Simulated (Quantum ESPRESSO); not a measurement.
# Na₃BrO: infrared lines

Na₃BrO (space group Pm3̄m, No. 221), with a = 4.445 Å. Zone-centre modes computed with LDA in Quantum ESPRESSO (a plane-wave cutoff of 1320 eV and 6 × 6 × 6 k-points), at the computed lattice constants. Each line is drawn with a width of 12 cm⁻¹, chosen for the plot; the lines are those of transverse modes, and the longitudinal ones of polar modes lie higher.

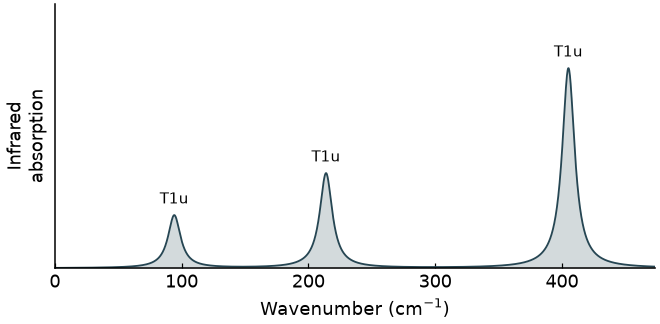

**At which wavenumber is the strongest infrared line?** 405.1 cm⁻¹.

**How many lines does the infrared spectrum show, counting those above 3 % of the strongest?** Three, although there are 12 optical modes at the zone centre.

```
frequency (cm⁻¹)  modes  symmetry  infrared (strongest = 100)
            94.2      3       T1u                          26
           115.5      3       T2u                           0
           213.9      3       T1u                          47
           405.1      3       T1u                         100
```

Whether Na₃BrO takes this structure at room conditions isn't tested here.

Wall times in the study that this comes from, which may hold more runs than are used here (LDA, Na3BrO, 5 atoms, k-mesh 6×6×6, cutoff 97 Ry), on shared hosts:

| program | run | hardware | wall time |
| --- | --- | --- | --- |
| Quantum ESPRESSO's pw.x | SCF | 4 MPI ranks of Arm Neoverse V1 | 28 s |
| Quantum ESPRESSO's ph.x | phonons by linear response | 4 MPI ranks of Arm Neoverse V1 | 18 min |
| Quantum ESPRESSO's dynmat.x | zone-centre modes, IR and Raman | 1 thread of Arm Neoverse V1 | 0.46 s |

Each time is that of one step. Some steps read the files of earlier runs, which need not all be listed here.

[This study's Quantum ESPRESSO runs used version 7.5.]
